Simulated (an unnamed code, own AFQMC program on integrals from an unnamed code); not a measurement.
**Si₂PH (singlet): quantum Monte Carlo beside coupled cluster, cc-pVDZ**

Aim: compute Si₂PH (singlet) with auxiliary-field quantum Monte Carlo on the same integrals as coupled cluster, and set the energies side by side.

Program: unnamed code, Gaussian basis, and an in-house AFQMC program on its integrals; all values are calculated. Level of theory: cc-pVDZ, frozen cores. These are calculated values, not measurements.

Plan: PBE (unrestricted); r2SCAN (unrestricted); PBE0 (unrestricted); B3LYP (unrestricted); wB97M-V (unrestricted); B2PLYP (unrestricted); CCSD(T) on RHF; CCSDT(Q) on RHF; CCSD(T) on RHF; MP2 on RHF; Phaseless AFQMC, CISD trial on RHF; UHF; CCSD(T) on UHF; CCSDT(Q) on UHF; Phaseless AFQMC, CISD trial on UHF; Phaseless AFQMC, single-determinant trial on UHF; Free-projection AFQMC, CISD trial on UHF.

3 further runs of the same task are left out: 3 that didn't finish.

### 1 The system

The geometry is a PBE0/def2-TZVP stationary point (not a proven minimum).

4 atoms, charge 0, spin multiplicity 1.

Atoms are counted from 1 here; the program's logs count them from 0.

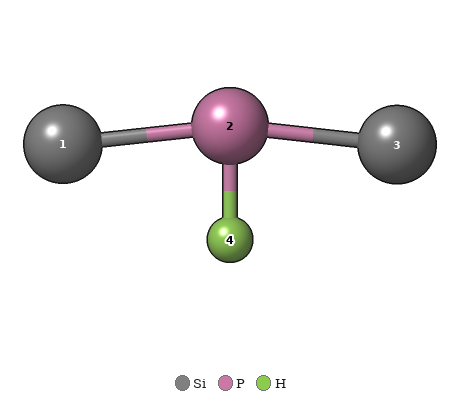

The geometry (silicon grey, phosphorus pink, hydrogen green); atoms are numbered from 1 in the order of the file.

### 2 PBE (unrestricted)

in.yaml reads:

```yaml
crystal:
  periodic: [false, false, false]
  atoms:
    - {symbol: Si, position_ang: [0.000000, 0.068696, 2.125663]}
    - {symbol: P, position_ang: [0.000000, -0.166364, 0.000000]}
    - {symbol: Si, position_ang: [0.000000, 0.068696, -2.125663]}
    - {symbol: H, position_ang: [-0.000001, 1.283999, 0.000000]}
basis:
  gaussian: {orbitals: cc-pVDZ}
magnetization: {spin_polarized: true, initial_magnetization: 0}
hamiltonian: {xc: {name: PBE}}
output: {orbitals: {seedname: orbitals}}
```

On the command line:

```console
dft run in.yaml --threads 1 --pin off --events-out ev --progress --plain --max-ram 1843MiB
```

The program printed:

```text
Functional definition: PBE
  name "PBE"
  cite "Perdew, Burke & Ernzerhof, Phys. Rev. Lett. 77, 3865 (1996) doi:10.1103/PhysRevLett.77.3865"
  parent pbe
  parameter kappa = 0.804
  parameter beta = 0.06672455060314922
  exchange = pbe_x(kappa = kappa, mu = beta*pi^2/3)
  correlation = pbe_c(beta = beta)
606 factors; integrals over basis functions are off by at most 1.4e-3 eV
mean field evaluation 1: about -25042.5644 eV, gradient 1.3e1 eV
mean field evaluation 2: about -25037.3832 eV, gradient 2.7e1 eV
mean field evaluation 4: about -25043.3411 eV, gradient 2.9e0 eV
mean field evaluation 8: about -25043.3548 eV, gradient 2.6e0 eV
mean field evaluation 16: about -25043.9496 eV, gradient 4.6e-1 eV
mean field evaluation 32: about -25043.8936 eV, gradient 6.1e-2 eV
mean field evaluation 64: about -25041.2630 eV, gradient 3.3e0 eV
mean field evaluation 96: about -25042.5842 eV, gradient 3.1e0 eV
mean field evaluation 128: about -25044.2130 eV, gradient 7.4e-2 eV
mean field evaluation 160: about -25041.3199 eV, gradient 7.5e-1 eV
mean field -25044.21919003 eV, -920.3580796522 hartree, gradient 4.1e-6 eV, S^2 0.975328; 20 other end points of the search recorded, 0 dependent functions left out
reference -25044.21922223 eV, -920.3580808353 hartree; 22, 22 occupied and 37, 37 virtual orbitals, 606 factors
Total energy: -25044.21922223 eV, -920.3580808353 hartree
```

Run time: 13 s. Hardware: 1 thread of Intel Xeon Platinum 8488C (Sapphire Rapids), shared host.

From the report: ⟨S²⟩ of the determinant 0.975 (pure singlet: 0.00). The determinant is far from a pure spin state, so its energy mixes those of several spin states (harmless only where they are near-degenerate, as at dissociation).

### 3 r2SCAN (unrestricted)

in.yaml, as its differences from that of step 2:

```diff
@@ -10,3 +10,2 @@
 magnetization: {spin_polarized: true, initial_magnetization: 0}
-hamiltonian: {xc: {name: PBE}}
-output: {orbitals: {seedname: orbitals}}
+hamiltonian: {xc: {name: r2SCAN}}
```

Same command.

The program printed, cut to the lines that bear on the results:

```text
Functional definition: r2SCAN
  name "r2SCAN"
  cite "Furness, Kaplan, Ning, Perdew & Sun, J. Phys. Chem. Lett. 11, 8208 (2020) doi:10.1021/acs.jpclett.0c02405"
  cite "Furness, Kaplan, Ning, Perdew & Sun, J. Phys. Chem. Lett. 11, 9248 (2020) doi:10.1021/acs.jpclett.0c03077"
  parent r2scan
[...]
606 factors; integrals over basis functions are off by at most 1.4e-3 eV
[...]
mean field -25054.16551416 eV, -920.7236003220 hartree, gradient 7.7e-6 eV, S^2 1.031065; 21 other end points of the search recorded, 0 dependent functions left out
reference -25054.16552450 eV, -920.7236007022 hartree; 22, 22 occupied and 37, 37 virtual orbitals, 606 factors
Total energy: -25054.16552450 eV, -920.7236007022 hartree
```

Wall time 33 s (1 thread of Intel Xeon Platinum 8488C (Sapphire Rapids), shared host).

From the report: ⟨S²⟩ of the determinant 1.031 (pure singlet: 0.00). The determinant is far from a pure spin state, so its energy mixes those of several spin states (harmless only where they are near-degenerate, as at dissociation).

### 4 PBE0 (unrestricted)

in.yaml, as its differences from that of step 3:

```diff
@@ -10,2 +10,3 @@
 magnetization: {spin_polarized: true, initial_magnetization: 0}
-hamiltonian: {xc: {name: r2SCAN}}
+hamiltonian: {xc: {name: PBE0}}
+output: {orbitals: {seedname: orbitals}}
```

The command is unchanged.

The program printed, cut to the lines that bear on the results:

```text
Functional definition: PBE0
  name "PBE0"
  cite "Adamo & Barone, J. Chem. Phys. 110, 6158 (1999) doi:10.1063/1.478522"
  cite "Perdew, Burke & Ernzerhof, Phys. Rev. Lett. 77, 3865 (1996) doi:10.1103/PhysRevLett.77.3865"
  parent pbe
[...]
606 factors; integrals over basis functions are off by at most 1.4e-3 eV
[...]
mean field -25046.07005744 eV, -920.4260977748 hartree, gradient 3.5e-6 eV, S^2 1.039669; 16 other end points of the search recorded, 0 dependent functions left out
reference -25046.07008145 eV, -920.4260986572 hartree; 22, 22 occupied and 37, 37 virtual orbitals, 606 factors
Total energy: -25046.07008145 eV, -920.4260986572 hartree
```

Run time: 18 s. Hardware: 1 thread of Intel Xeon Platinum 8488C (Sapphire Rapids), shared host.

From the report: ⟨S²⟩ of the determinant 1.040 (pure singlet: 0.00). The determinant is far from a pure spin state, so its energy mixes those of several spin states (harmless only where they are near-degenerate, as at dissociation).

### 5 B3LYP (unrestricted)

in.yaml, as its differences from that of step 4:

```diff
@@ -10,3 +10,2 @@
 magnetization: {spin_polarized: true, initial_magnetization: 0}
-hamiltonian: {xc: {name: PBE0}}
-output: {orbitals: {seedname: orbitals}}
+hamiltonian: {xc: {name: B3LYP}}
```

Launched as before.

The program printed, cut to the lines that bear on the results:

```text
Functional definition: B3LYP
  name "B3LYP"
  cite "Stephens, Devlin, Chabalowski & Frisch, J. Phys. Chem. 98, 11623 (1994) doi:10.1021/j100096a001"
  cite "Becke, Phys. Rev. A 38, 3098 (1988) doi:10.1103/PhysRevA.38.3098"
  cite "Lee, Yang & Parr, Phys. Rev. B 37, 785 (1988) doi:10.1103/PhysRevB.37.785"
  cite "Vosko, Wilk & Nusair, Can. J. Phys. 58, 1200 (1980) doi:10.1139/p80-159"
[...]
606 factors; integrals over basis functions are off by at most 1.4e-3 eV
[...]
mean field -25057.61161512 eV, -920.8502421964 hartree, gradient 5.8e-6 eV, S^2 1.022090; 15 other end points of the search recorded, 0 dependent functions left out
reference -25057.61183242 eV, -920.8502501823 hartree; 22, 22 occupied and 37, 37 virtual orbitals, 606 factors
Total energy: -25057.61183242 eV, -920.8502501823 hartree
```

It took 18 s on 1 thread of Intel Xeon Platinum 8488C (Sapphire Rapids), shared host.

From the report: ⟨S²⟩ of the determinant 1.022 (pure singlet: 0.00). The determinant is far from a pure spin state, so its energy mixes those of several spin states (harmless only where they are near-degenerate, as at dissociation).

### 6 wB97M-V (unrestricted)

in.yaml, as its differences from that of step 5:

```diff
@@ -10,2 +10,3 @@
 magnetization: {spin_polarized: true, initial_magnetization: 0}
-hamiltonian: {xc: {name: B3LYP}}
+hamiltonian: {xc: {name: wB97M-V}}
+output: {orbitals: {seedname: orbitals}}
```

The command is unchanged.

The program printed, cut to the lines that bear on the results:

```text
Functional definition: wB97M-V
  name "wB97M-V"
  cite "Mardirossian & Head-Gordon, J. Chem. Phys. 144, 214110 (2016) doi:10.1063/1.4952647"
  cite "Becke, J. Chem. Phys. 107, 8554 (1997) doi:10.1063/1.475007"
  cite "Vydrov & Van Voorhis, J. Chem. Phys. 133, 244103 (2010) doi:10.1063/1.3521275"
  # Of w^i u^j: cxij and so on, Table III.
[...]
  gx(w, u) = 1 - cx + cx01*u + cx10*w
  gss(w, u) = css00 + css04*u^4 + css10*w + css20*w^2 + css43*w^4*u^3
  gos(w, u) = cos00 + cos10*w + (cos20 + cos21*u)*w^2 + (cos60 + cos61*u)*w^6
[...]
      + integral(e_c_pw_mod_opposite_spin*gos(b97_w_opposite, b97_u_opposite)) + vv10(b, c)
606 factors; integrals over basis functions are off by at most 1.4e-3 eV
197 factors; integrals over basis functions are off by at most 1.4e-5 eV
[...]
mean field -25054.18635534 eV, -920.7243662213 hartree, gradient 6.0e-6 eV, S^2 0.991141; 12 other end points of the search recorded, 0 dependent functions left out
reference -25054.18638991 eV, -920.7243674918 hartree; 22, 22 occupied and 37, 37 virtual orbitals, 606 factors
Total energy: -25054.18638991 eV, -920.7243674918 hartree
```

It took 51 s on 1 thread of Intel Xeon Platinum 8488C (Sapphire Rapids), shared host; peak memory 0.29 GiB.

From the report: ⟨S²⟩ of the determinant 0.991 (pure singlet: 0.00). The determinant is far from a pure spin state, so its energy mixes those of several spin states (harmless only where they are near-degenerate, as at dissociation).

### 7 B2PLYP (unrestricted)

in.yaml, as its differences from that of step 6:

```diff
@@ -10,3 +10,3 @@
 magnetization: {spin_polarized: true, initial_magnetization: 0}
-hamiltonian: {xc: {name: wB97M-V}}
-output: {orbitals: {seedname: orbitals}}
+hamiltonian: {xc: {name: B2PLYP}}
+correlation: {electrons: outside_noble_gas}
```

Same command.

The program printed, cut to the lines that bear on the results:

```text
Functional definition: B2PLYP
  name "B2PLYP"
  cite "Grimme, J. Chem. Phys. 124, 034108 (2006) doi:10.1063/1.2148954"
  cite "Becke, Phys. Rev. A 38, 3098 (1988) doi:10.1103/PhysRevA.38.3098"
  cite "Lee, Yang & Parr, Phys. Rev. B 37, 785 (1988) doi:10.1103/PhysRevB.37.785"
[...]
606 factors; integrals over basis functions are off by at most 1.4e-3 eV
[...]
mean field -25042.90442282 eV, -920.3097628484 hartree, gradient 9.9e-6 eV, S^2 1.033109; 11 other end points of the search recorded, 0 dependent functions left out
15 core orbitals not correlated: weight in the atoms' cores, before any rotation towards them, 1.000 or more for the frozen orbitals, at most 0.000 for the correlated occupied ones
reference -25042.90455833 eV, -920.3097678282 hartree; 7, 7 occupied and 37, 37 virtual orbitals, 606 factors
second order -9.60923806 eV of doubles, -0.00000000 eV of singles
Total energy: -25045.49905261 eV, -920.4051137343 hartree
```

Wall time 17 s (1 thread of Intel Xeon Platinum 8488C (Sapphire Rapids), shared host).

From the report: ⟨S²⟩ of the determinant 1.033 (pure singlet: 0.00). The determinant is far from a pure spin state, so its energy mixes those of several spin states (harmless only where they are near-degenerate, as at dissociation).

### 8 CCSD(T) on RHF

in.yaml, as its differences from that of step 7:

```diff
@@ -9,4 +9,3 @@
   gaussian: {orbitals: cc-pVDZ}
-magnetization: {spin_polarized: true, initial_magnetization: 0}
-hamiltonian: {xc: {name: B2PLYP}}
-correlation: {electrons: outside_noble_gas}
+magnetization: {spin_polarized: false}
+correlation: {method: ccsd_t, electrons: outside_noble_gas, hamiltonian_folder: ham}
```

Launched as before.

The program printed, cut to the lines that bear on the results:

```text
Functional definition: HF
  name "HF"
  cite "Fock, Z. Phys. 61, 126 (1930) doi:10.1007/BF01340294"
  parent pbe
[...]
606 factors; integrals over basis functions are off by at most 1.4e-3 eV
[...]
mean field -25007.32606987 eV, -919.0022824932 hartree, gradient 1.6e-6 eV, S^2 0.000000; 8 other end points of the search recorded, 0 dependent functions left out; unrestricted orbitals would lower it
[...]
determinant -25007.32606987 eV, -919.0022824932 hartree, with singles and doubles -25016.17498254 eV, -919.3274740359 hartree
determinant -25006.80965734 eV, -918.9833046829 hartree, with singles and doubles -25016.37996617 eV, -919.3350070454 hartree
determinant -25003.85839286 eV, -918.8748477137 hartree, with singles and doubles -25015.37257382 eV, -919.2979860595 hartree
determinant -25007.32606987 eV, -919.0022824932 hartree, with singles and doubles -25016.17539473 eV, -919.3274891836 hartree
determinant -25006.80965734 eV, -918.9833046829 hartree, with singles and doubles -25016.38497677 eV, -919.3351911815 hartree
[...]
unrestricted determinant -25008.44302304 eV, -919.0433297651 hartree, S^2 0.9941
15 core orbitals not correlated: weight in the atoms' cores, before any rotation towards them, 1.000 or more for the frozen orbitals, at most 0.000 for the correlated occupied ones
reference -25006.80965734 eV, -918.9833046829 hartree; 7, 7 occupied and 37, 37 virtual orbitals, 606 factors
second order -8.91235166 eV of doubles, -0.00000000 eV of singles
cycle   1  -8.83184275 eV  change   -9.1e-1 eV  update   1.3e-1
[...]
cycle  14  -9.57532298 eV  change    2.7e-6 eV  update   3.6e-6
perturbative correction -0.77806878 eV, -0.0285935004 hartree
WARN: these amplitudes may be one of several solutions (largest doubles amplitude 0.32, level shift 2.09 eV)
Total energy: -25017.16304910 eV, -919.3637848124 hartree
```

Run time: 14 s. Hardware: 1 thread of Intel Xeon Platinum 8488C (Sapphire Rapids), shared host.

From the report: correlation -10.3534 eV; T1 0.030; largest double amplitude 0.32. The report flags that the cluster equations may have other roots.

This run also writes the integrals to the folder ham.

### 9 CCSDT(Q) on RHF

in.yaml, as its differences from that of step 8:

```diff
@@ -10,2 +10,2 @@
 magnetization: {spin_polarized: false}
-correlation: {method: ccsd_t, electrons: outside_noble_gas, hamiltonian_folder: ham}
+correlation: {method: ccsdt_q, electrons: outside_noble_gas}
```

Launched as before.

The program printed, cut to the lines that bear on the results:

```text
Functional definition: HF
  name "HF"
  cite "Fock, Z. Phys. 61, 126 (1930) doi:10.1007/BF01340294"
  parent pbe
[...]
1148 factors; integrals over basis functions are off by at most 1.9e-7 eV
[...]
mean field -25007.32614925 eV, -919.0022854106 hartree, gradient 1.8e-6 eV, S^2 0.000000; 8 other end points of the search recorded, 0 dependent functions left out; unrestricted orbitals would lower it
[...]
determinant -25007.32614925 eV, -919.0022854106 hartree, with singles and doubles -25016.17507954 eV, -919.3274776005 hartree
determinant -25006.80972364 eV, -918.9833071194 hartree, with singles and doubles -25016.38004550 eV, -919.3350099608 hartree
determinant -25003.85842293 eV, -918.8748488188 hartree, with singles and doubles -25015.37269355 eV, -919.2979904592 hartree
determinant -25007.32614925 eV, -919.0022854106 hartree, with singles and doubles -25016.17549073 eV, -919.3274927117 hartree
determinant -25006.80972364 eV, -918.9833071194 hartree, with singles and doubles -25016.38505611 eV, -919.3351940972 hartree
[...]
unrestricted determinant -25008.44309183 eV, -919.0433322933 hartree, S^2 0.9941
15 core orbitals not correlated: weight in the atoms' cores, before any rotation towards them, 1.000 or more for the frozen orbitals, at most 0.000 for the correlated occupied ones
reference -25006.80972364 eV, -918.9833071194 hartree; 7, 7 occupied and 37, 37 virtual orbitals, 1148 factors
second order -8.91239837 eV of doubles, -0.00000000 eV of singles
cycle   1  -8.83185446 eV  change   -9.1e-1 eV  update   1.6e-1
[...]
cycle  27  -10.35251708 eV  change   -1.6e-7 eV  update   8.4e-7
perturbative correction -0.14044607 eV, -0.0051612977 hartree
WARN: these amplitudes may be one of several solutions (largest doubles amplitude 0.40, level shift 2.09 eV)
Total energy: -25017.30268679 eV, -919.3689164027 hartree
```

It took 48 s on 1 thread of Intel Xeon Platinum 8488C (Sapphire Rapids), shared host; peak memory 0.59 GiB.

From the report: correlation -10.4930 eV; T1 0.033; largest double amplitude 0.40. The report flags that the cluster equations may have other roots.

### 10 CCSD(T) on RHF

in.yaml, as its differences from that of step 9:

```diff
@@ -8,4 +8,4 @@
 basis:
-  gaussian: {orbitals: cc-pVDZ}
+  gaussian: {orbitals: def2-TZVPP}
 magnetization: {spin_polarized: false}
-correlation: {method: ccsdt_q, electrons: outside_noble_gas}
+correlation: {method: ccsd_t, electrons: outside_noble_gas}
```

Same command.

The program printed, cut to the lines that bear on the results:

```text
Functional definition: HF
  name "HF"
  cite "Fock, Z. Phys. 61, 126 (1930) doi:10.1007/BF01340294"
  parent pbe
[...]
826 factors; integrals over basis functions are off by at most 8.6e-4 eV
[...]
mean field -25007.90421952 eV, -919.0235291009 hartree, gradient 1.7e-6 eV, S^2 0.000000; 8 other end points of the search recorded, 0 dependent functions left out; unrestricted orbitals would lower it
[...]
determinant -25007.90421952 eV, -919.0235291009 hartree, with singles and doubles -25018.63244971 eV, -919.4177842888 hartree
determinant -25007.37170569 eV, -919.0039595787 hartree, with singles and doubles -25018.75191115 eV, -919.4221744156 hartree
determinant -25004.52067747 eV, -918.8991862243 hartree, with singles and doubles -25017.63904934 eV, -919.3812774984 hartree
determinant -25007.90421952 eV, -919.0235291009 hartree, with singles and doubles -25018.49694203 eV, -919.4128044732 hartree
determinant -25007.37170569 eV, -919.0039595787 hartree, with singles and doubles -25018.62348856 eV, -919.4174549725 hartree
determinant -25007.90421952 eV, -919.0235291009 hartree, with singles and doubles -25018.49698299 eV, -919.4128059785 hartree
determinant -25007.37170569 eV, -919.0039595787 hartree, with singles and doubles -25018.62377724 eV, -919.4174655814 hartree
[...]
unrestricted determinant -25008.95891667 eV, -919.0622885063 hartree, S^2 1.0114
15 core orbitals not correlated: weight in the atoms' cores, before any rotation towards them, 1.000 or more for the frozen orbitals, at most 0.000 for the correlated occupied ones
reference -25007.37170569 eV, -919.0039595787 hartree; 7, 7 occupied and 118, 118 virtual orbitals, 826 factors
second order -10.79031802 eV of doubles, -0.00000000 eV of singles
cycle   1  -10.54877493 eV  change   -5.5e-1 eV  update   1.4e-1
[...]
cycle  13  -11.25206949 eV  change   -1.2e-5 eV  update   5.7e-6
perturbative correction -1.04839369 eV, -0.0385277576 hartree
WARN: these amplitudes may be one of several solutions (largest doubles amplitude 0.27, level shift 1.43 eV)
Total energy: -25019.67216887 eV, -919.4559932631 hartree
```

Run time: 1.8 min. Hardware: 1 thread of Intel Xeon Platinum 8488C (Sapphire Rapids), shared host; peak memory 0.74 GiB.

From the report: correlation -12.3005 eV; T1 0.030; largest double amplitude 0.27. The report flags that the cluster equations may have other roots.

### 11 MP2 on RHF

in.yaml, as its differences from that of step 10:

```diff
@@ -8,4 +8,4 @@
 basis:
-  gaussian: {orbitals: def2-TZVPP}
+  gaussian: {orbitals: "def2-QZVPP.json"}
 magnetization: {spin_polarized: false}
-correlation: {method: ccsd_t, electrons: outside_noble_gas}
+correlation: {method: mp2, electrons: outside_noble_gas}
```

Same command.

The program printed, cut to the lines that bear on the results:

```text
Functional definition: HF
  name "HF"
  cite "Fock, Z. Phys. 61, 126 (1930) doi:10.1007/BF01340294"
  parent pbe
[...]
1419 factors; integrals over basis functions are off by at most 1.2e-3 eV
[...]
mean field -25008.61236687 eV, -919.0495530362 hartree, gradient 1.9e-6 eV, S^2 0.000000; 6 other end points of the search recorded, 0 dependent functions left out; unrestricted orbitals would lower it
unrestricted determinant -25009.65768323 eV, -919.0879677039 hartree, S^2 1.0141
15 core orbitals not correlated: weight in the atoms' cores, before any rotation towards them, 1.000 or more for the frozen orbitals, at most 0.000 for the correlated occupied ones
reference -25008.61236687 eV, -919.0495530362 hartree; 7, 7 occupied and 218, 218 virtual orbitals, 1419 factors
second order -10.28047718 eV of doubles, -0.00000000 eV of singles
Total energy: -25018.89284405 eV, -919.4273536042 hartree
```

It took 49 s on 1 thread of Intel Xeon Platinum 8488C (Sapphire Rapids), shared host; peak memory 0.63 GiB.

[end of part 1 of 2]
